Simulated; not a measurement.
Run report: CH5ISn, molecular dynamics (part 1 of 2)

CH5ISn, SMILES [CH3][SnH2][I], computed with RKS BLYP/def2-SVP.

The geometry comes from this level: PBE0-D4/def2-TZVP. Figures and captions count atoms from 1; the log counts them from 0 in places.

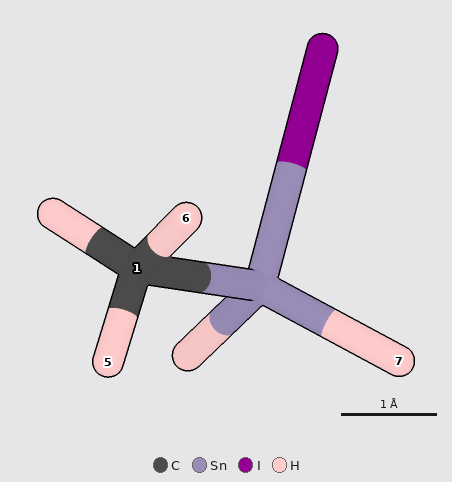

Fig. 1: The input geometry (stick view, seen at a tilt; atoms are numbered from 1 in the order of the input). Sticks mark near contacts. Bond lengths as drawn: C–H 1.09 Å, C–Sn 2.13 Å, H–Sn 1.71 Å and I–Sn 2.69 Å.

**Input**
```yaml
crystal:
  periodic: [false, false, false]
  atoms:
    - {symbol: C, position_ang: [-0.896273, 0.731173, -0.278108]}
    - {symbol: Sn, position_ang: [0.554345, -0.774689, 0.131545]}
    - {symbol: I, position_ang: [2.762127, 0.491744, 1.013216]}
    - {symbol: H, position_ang: [-0.505062, 1.411820, -1.033176]}
    - {symbol: H, position_ang: [-1.815058, 0.270768, -0.643760]}
    - {symbol: H, position_ang: [-1.106237, 1.286744, 0.634970]}
    - {symbol: H, position_ang: [0.076501, -1.833300, 1.381050]}
    - {symbol: H, position_ang: [1.021756, -1.641360, -1.261537]}
basis:
  gaussian: {orbitals: def2-SVP}
hamiltonian: {xc: {name: BLYP}}
md: {timestep: 1 fs, n_steps: 30, ensemble: nvt_nose_hoover, temperature: 700, initial_velocities: maxwell_boltzmann, seed: 45}
```

Run on 4 threads of Arm Neoverse V1, 23 GiB of memory available, shared host.

Command:
```bash
dft run in.yaml --threads 4 --pin off --events-out ev --progress --plain --max-ram 10444MiB
```

**What the program printed**
```
Functional definition: BLYP
  name "BLYP"
  cite "Becke, Phys. Rev. A 38, 3098 (1988) doi:10.1103/PhysRevA.38.3098"
  cite "Lee, Yang & Parr, Phys. Rev. B 37, 785 (1988) doi:10.1103/PhysRevB.37.785"
  parameter beta = 0.0042
  parameter a = 0.04918
  parameter b = 0.132
  parameter c = 0.2533
  parameter d = 0.349
  exchange = b88_x(beta = beta)
  correlation = lyp_c(a = a, b = b, c = c, d = d)
1055 factors; their error is unknown
mean field evaluation 1: about -15038.1653 eV, gradient 5.7e1 eV
mean field evaluation 2: about -15021.5292 eV, gradient 8.5e1 eV
mean field evaluation 4: about -15046.5054 eV, gradient 5.2e0 eV
mean field evaluation 8: about -15046.5785 eV, gradient 1.4e-1 eV
mean field evaluation 16: about -15046.5786 eV, gradient 2.0e-5 eV
mean field -15046.57855337 eV, -552.9515628989 hartree, gradient 2.0e-5 eV, S^2 0.000000; 0 other end points of the search recorded, 0 dependent functions left out
the calculation of the forces begins
reference -15046.57890122 eV, -552.9515756823 hartree; 29, 29 occupied and 62, 62 virtual orbitals, 1055 factors
md step     0: t =     0.00 fs  T =   700.0 K  F+E_penalty+E_count = -15046.57855337 eV  E_kin = 0.542892 eV  conserved = -15046.03566137 eV  (25 SCF iters)
these checks for a lower state are left out or cut short: starts, cluster_reference, orbital_swaps, neighbouring_geometries, increment
1055 factors; their error is unknown
mean field -15046.56760777 eV, -552.9511606558 hartree, gradient 1.6e-5 eV, S^2 0.000000; 0 other end points of the search recorded, 0 dependent functions left out
the calculation of the forces begins
reference -15046.56795636 eV, -552.9511734662 hartree; 29, 29 occupied and 62, 62 virtual orbitals, 1055 factors
md step     1: t =     1.00 fs  T =   686.4 K  F+E_penalty+E_count = -15046.56760777 eV  E_kin = 0.532337 eV  conserved = -15046.03527120 eV  (28 SCF iters)
[... from here on the SCF iterations and repeated set-up lines of each step are left out, up to the last step ...]
md step     2: t =     2.00 fs  T =   648.8 K  F+E_penalty+E_count = -15046.53714242 eV  E_kin = 0.503186 eV  conserved = -15046.03395956 eV  (27 SCF iters)
md step     3: t =     3.00 fs  T =   609.6 K  F+E_penalty+E_count = -15046.50610598 eV  E_kin = 0.472798 eV  conserved = -15046.03332086 eV  (27 SCF iters)
md step     4: t =     4.00 fs  T =   582.2 K  F+E_penalty+E_count = -15046.48501256 eV  E_kin = 0.451533 eV  conserved = -15046.03351272 eV  (28 SCF iters)
md step     5: t =     5.00 fs  T =   563.7 K  F+E_penalty+E_count = -15046.47132049 eV  E_kin = 0.437157 eV  conserved = -15046.03423223 eV  (28 SCF iters)
md step     6: t =     6.00 fs  T =   540.3 K  F+E_penalty+E_count = -15046.45394413 eV  E_kin = 0.419036 eV  conserved = -15046.03502694 eV  (28 SCF iters)
md step     7: t =     7.00 fs  T =   499.0 K  F+E_penalty+E_count = -15046.42171916 eV  E_kin = 0.387042 eV  conserved = -15046.03486152 eV  (28 SCF iters)
md step     8: t =     8.00 fs  T =   445.4 K  F+E_penalty+E_count = -15046.37857005 eV  E_kin = 0.345468 eV  conserved = -15046.03336798 eV  (27 SCF iters)
md step     9: t =     9.00 fs  T =   405.3 K  F+E_penalty+E_count = -15046.34646366 eV  E_kin = 0.314359 eV  conserved = -15046.03246733 eV  (28 SCF iters)
md step    10: t =    10.00 fs  T =   393.5 K  F+E_penalty+E_count = -15046.33816144 eV  E_kin = 0.305176 eV  conserved = -15046.03346543 eV  (27 SCF iters)
md step    11: t =    11.00 fs  T =   395.6 K  F+E_penalty+E_count = -15046.34046622 eV  E_kin = 0.306778 eV  conserved = -15046.03430994 eV  (28 SCF iters)
md step    12: t =    12.00 fs  T =   397.2 K  F+E_penalty+E_count = -15046.34106374 eV  E_kin = 0.308064 eV  conserved = -15046.03379196 eV  (28 SCF iters)
md step    13: t =    13.00 fs  T =   404.1 K  F+E_penalty+E_count = -15046.34573608 eV  E_kin = 0.313376 eV  conserved = -15046.03335179 eV  (28 SCF iters)
md step    14: t =    14.00 fs  T =   423.4 K  F+E_penalty+E_count = -15046.36069440 eV  E_kin = 0.328341 eV  conserved = -15046.03357758 eV  (28 SCF iters)
md step    15: t =    15.00 fs  T =   452.3 K  F+E_penalty+E_count = -15046.38313515 eV  E_kin = 0.350770 eV  conserved = -15046.03386298 eV  (28 SCF iters)
md step    16: t =    16.00 fs  T =   484.7 K  F+E_penalty+E_count = -15046.40823689 eV  E_kin = 0.375906 eV  conserved = -15046.03414765 eV  (28 SCF iters)
md step    17: t =    17.00 fs  T =   514.5 K  F+E_penalty+E_count = -15046.43123834 eV  E_kin = 0.398999 eV  conserved = -15046.03441995 eV  (27 SCF iters)
md step    18: t =    18.00 fs  T =   538.0 K  F+E_penalty+E_count = -15046.44875404 eV  E_kin = 0.417220 eV  conserved = -15046.03412095 eV  (27 SCF iters)
md step    19: t =    19.00 fs  T =   561.5 K  F+E_penalty+E_count = -15046.46581874 eV  E_kin = 0.435458 eV  conserved = -15046.03339214 eV  (28 SCF iters)
md step    20: t =    20.00 fs  T =   596.0 K  F+E_penalty+E_count = -15046.49231489 eV  E_kin = 0.462216 eV  conserved = -15046.03361715 eV  (28 SCF iters)
md step    21: t =    21.00 fs  T =   636.8 K  F+E_penalty+E_count = -15046.52462651 eV  E_kin = 0.493911 eV  conserved = -15046.03476719 eV  (28 SCF iters)
md step    22: t =    22.00 fs  T =   666.1 K  F+E_penalty+E_count = -15046.54703092 eV  E_kin = 0.516635 eV  conserved = -15046.03502245 eV  (28 SCF iters)
md step    23: t =    23.00 fs  T =   678.4 K  F+E_penalty+E_count = -15046.55537910 eV  E_kin = 0.526125 eV  conserved = -15046.03447964 eV  (27 SCF iters)
md step    24: t =    24.00 fs  T =   680.3 K  F+E_penalty+E_count = -15046.55632579 eV  E_kin = 0.527595 eV  conserved = -15046.03456752 eV  (28 SCF iters)
md step    25: t =    25.00 fs  T =   671.4 K  F+E_penalty+E_count = -15046.54909960 eV  E_kin = 0.520733 eV  conserved = -15046.03481452 eV  (28 SCF iters)
md step    26: t =    26.00 fs  T =   648.5 K  F+E_penalty+E_count = -15046.53036367 eV  E_kin = 0.502977 eV  conserved = -15046.03443850 eV  (28 SCF iters)
md step    27: t =    27.00 fs  T =   617.0 K  F+E_penalty+E_count = -15046.50479070 eV  E_kin = 0.478484 eV  conserved = -15046.03394556 eV  (27 SCF iters)
md step    28: t =    28.00 fs  T =   585.3 K  F+E_penalty+E_count = -15046.47944715 eV  E_kin = 0.453900 eV  conserved = -15046.03375677 eV  (28 SCF iters)
md step    29: t =    29.00 fs  T =   558.4 K  F+E_penalty+E_count = -15046.45792960 eV  E_kin = 0.433108 eV  conserved = -15046.03359075 eV  (28 SCF iters)
these checks for a lower state are left out or cut short: starts, cluster_reference, orbital_swaps, neighbouring_geometries, increment
1055 factors; their error is unknown
mean field -15046.44304191 eV, -552.9465829448 hartree, gradient 1.6e-5 eV, S^2 0.000000; 0 other end points of the search recorded, 0 dependent functions left out
the calculation of the forces begins
reference -15046.44339915 eV, -552.9465960732 hartree; 29, 29 occupied and 62, 62 virtual orbitals, 1055 factors
1055 factors; their error is unknown
mean field evaluation 256: about -15046.4430 eV, gradient 3.5e-2 eV
mean field -15046.44304191 eV, -552.9465829448 hartree, gradient 1.6e-5 eV, S^2 0.000000; 1 other end points of the search recorded, 0 dependent functions left out
the calculation of the forces begins
reference -15046.44339915 eV, -552.9465960732 hartree; 29, 29 occupied and 62, 62 virtual orbitals, 1055 factors
md step    30: t =    30.00 fs  T =   540.0 K  F+E_penalty+E_count = -15046.44304191 eV  E_kin = 0.418831 eV  conserved = -15046.03353457 eV  (27 SCF iters)
```

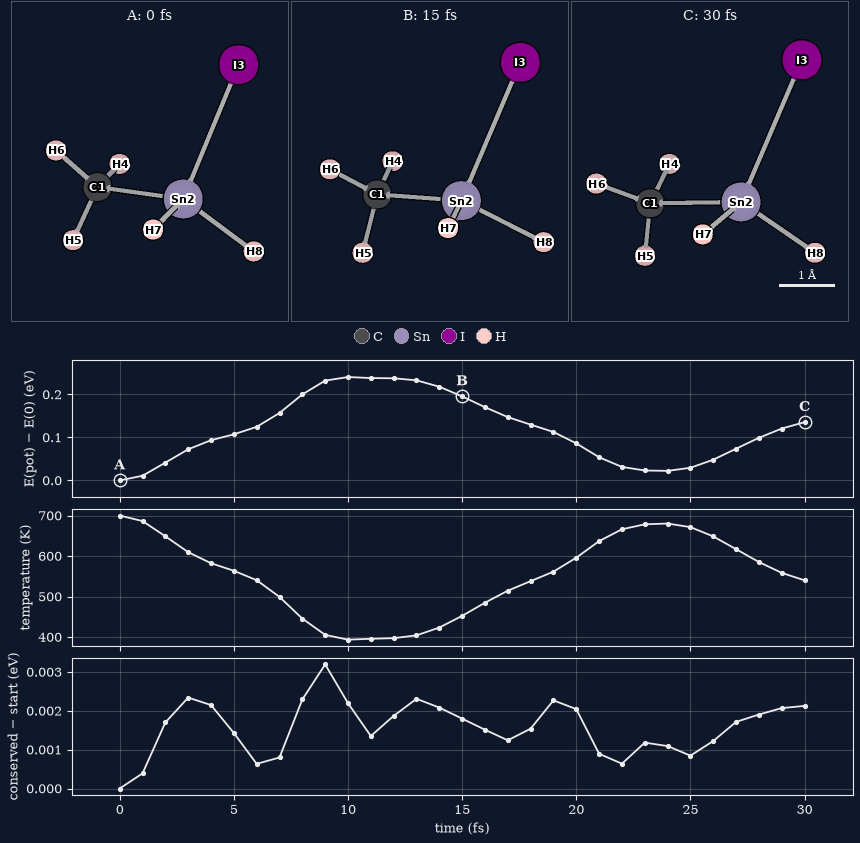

Fig. 2: Frames of the molecular dynamics (ball-and-stick, seen at a tilt) above the curves, on which the letters mark them. The trajectory kept here has 31 frames over 30 fs. The temperature starts at 700 K, ranges from 393 to 700 K and averages 589 K over the second half. The potential energy ends 0.136 eV above its first value. The conserved quantity stays within 0.0032 eV. After an unweighted best fit of the last frame on the first, the root-mean-square displacement is 0.26 Å.

```
Total energy: -15046.44339915 eV, -552.9465960732 hartree
Atom 0 at    -1.189237     0.615666    -0.394079 Å, force     0.127381    -0.053268     1.105180 eV/Å
Atom 1 at     0.485218    -0.787329     0.111865 Å, force    -0.388708    -0.195363     0.309903 eV/Å
Atom 2 at     2.862903     0.516812     1.046583 Å, force    -0.625259    -0.249342    -0.201106 eV/Å
Atom 3 at    -0.653602     1.436623    -0.841620 Å, force     0.336796     0.967908    -0.411233 eV/Å
Atom 4 at    -1.870820     0.216290    -1.155303 Å, force    -0.198544    -0.406851    -0.043874 eV/Å
Atom 5 at    -1.739302     0.996432     0.518529 Å, force     0.376949    -0.438166    -0.600671 eV/Å
Atom 6 at    -0.116352    -1.861164     1.442963 Å, force     0.448812     0.317998    -0.584300 eV/Å
Atom 7 at     0.996306    -1.584480    -1.388217 Å, force    -0.077428     0.057084     0.426101 eV/Å
Dipole moment:    -0.491908    -0.085982    -0.212809 e Å
```

**Trajectory as extended XYZ (Å, eV, eV/Å), 25 of the 31 frames kept, from step=0 to step=30**
```
8
Properties=species:S:1:pos:R:3:forces:R:3 step=0 time_fs=0.0 energy=-15046.57855 temperature=700.0
C    -0.8963    0.7312   -0.2781   -0.1482   0.0971  -0.0460
Sn    0.5543   -0.7747    0.1315   -0.0192  -0.3725  -0.0339
I     2.7621    0.4917    1.0132    0.6205   0.3330   0.2462
H    -0.5051    1.4118   -1.0332    0.1877   0.3560  -0.3879
H    -1.8151    0.2708   -0.6438   -0.4792  -0.2262  -0.1895
H    -1.1062    1.2867    0.6350   -0.1182   0.2924   0.4616
H     0.0765   -1.8333    1.3811   -0.1298  -0.2619   0.2771
H     1.0218   -1.6414   -1.2615    0.0865  -0.2179  -0.3275
8
Properties=species:S:1:pos:R:3:forces:R:3 step=1 time_fs=1.0 energy=-15046.56761 temperature=686.4
C    -0.8968    0.7234   -0.2795   -0.2450   0.2171  -1.0056
Sn    0.5505   -0.7740    0.1308    0.2885  -0.3656  -0.1967
I     2.7653    0.4923    1.0142    0.5797   0.3327   0.2385
H    -0.5103    1.4332   -1.0452   -0.0727  -0.1523   0.1805
H    -1.8138    0.2407   -0.6602   -0.1379   0.0094  -0.0384
H    -1.1135    1.2533    0.6362   -0.2238   0.4853   0.7101
H     0.1169   -1.8420    1.3702   -0.2260  -0.3552   0.4202
H     1.0571   -1.6523   -1.2462    0.0372  -0.1713  -0.3086
8
Properties=species:S:1:pos:R:3:forces:R:3 step=2 time_fs=2.0 energy=-15046.53714 temperature=648.8
C    -0.8975    0.7159   -0.2817   -0.4703   0.3991  -1.5612
Sn    0.5466   -0.7733    0.1301    0.5842  -0.4365  -0.3326
I     2.7685    0.4929    1.0152    0.5385   0.3320   0.2304
H    -0.5163    1.4532   -1.0555   -0.2629  -0.5652   0.6239
H    -1.8138    0.2107   -0.6769    0.1972   0.2585   0.1223
H    -1.1229    1.2244    0.6443   -0.2629   0.5057   0.6686
H     0.1550   -1.8541    1.3635   -0.2930  -0.3958   0.4967
H     1.0929   -1.6649   -1.2338   -0.0309  -0.0979  -0.2481
8
Properties=species:S:1:pos:R:3:forces:R:3 step=4 time_fs=4.0 energy=-15046.48501 temperature=582.2
C    -0.9003    0.7019   -0.2899   -1.0496   0.7674  -1.1567
Sn    0.5391   -0.7721    0.1286    1.1096  -0.8005  -0.4129
I     2.7750    0.4942    1.0172    0.4533   0.3278   0.2119
H    -0.5365    1.4746   -1.0559   -0.3213  -0.8247   0.8742
H    -1.8061    0.1600   -0.7058    0.4885   0.5604   0.3001
H    -1.1488    1.1799    0.6764   -0.1307   0.1552  -0.1551
H     0.2226   -1.8893    1.3641   -0.3475  -0.2718   0.4063
H     1.1627   -1.6920   -1.2153   -0.2021   0.0862  -0.0678
8
Properties=species:S:1:pos:R:3:forces:R:3 step=5 time_fs=5.0 energy=-15046.47132 temperature=563.7
C    -0.9028    0.6957   -0.2955   -1.2670   0.7813  -0.4744
Sn    0.5355   -0.7716    0.1278    1.3333  -1.0474  -0.3503
I     2.7783    0.4949    1.0182    0.4092   0.3236   0.2015
H    -0.5513    1.4736   -1.0436   -0.1936  -0.6334   0.6701
H    -1.7955    0.1422   -0.7162    0.3908   0.5578   0.2769
H    -1.1641    1.1609    0.6926   -0.0305  -0.0317  -0.6076
H     0.2515   -1.9113    1.3706   -0.3521  -0.1248   0.2650
H     1.1951   -1.7047   -1.2075   -0.2902   0.1745   0.0189
8
Properties=species:S:1:pos:R:3:forces:R:3 step=6 time_fs=6.0 energy=-15046.45394 temperature=540.3
C    -0.9063    0.6902   -0.3015   -1.3818   0.6049   0.3187
Sn    0.5319   -0.7712    0.1269    1.5298  -1.2931  -0.2420
I     2.7817    0.4956    1.0193    0.3643   0.3178   0.1903
H    -0.5681    1.4665   -1.0249    0.0225  -0.2329   0.2732
H    -1.7812    0.1298   -0.7239    0.1460   0.4479   0.1750
H    -1.1797    1.1416    0.7029    0.0426  -0.1406  -0.8995
H     0.2771   -1.9345    1.3797   -0.3533   0.0473   0.0972
H     1.2248   -1.7158   -1.1995   -0.3701   0.2488   0.0871
```

The run behind this (8 atoms in its input) took 27 s on 4 threads of Arm Neoverse V1. The machine was shared with other jobs. The program was a development build.
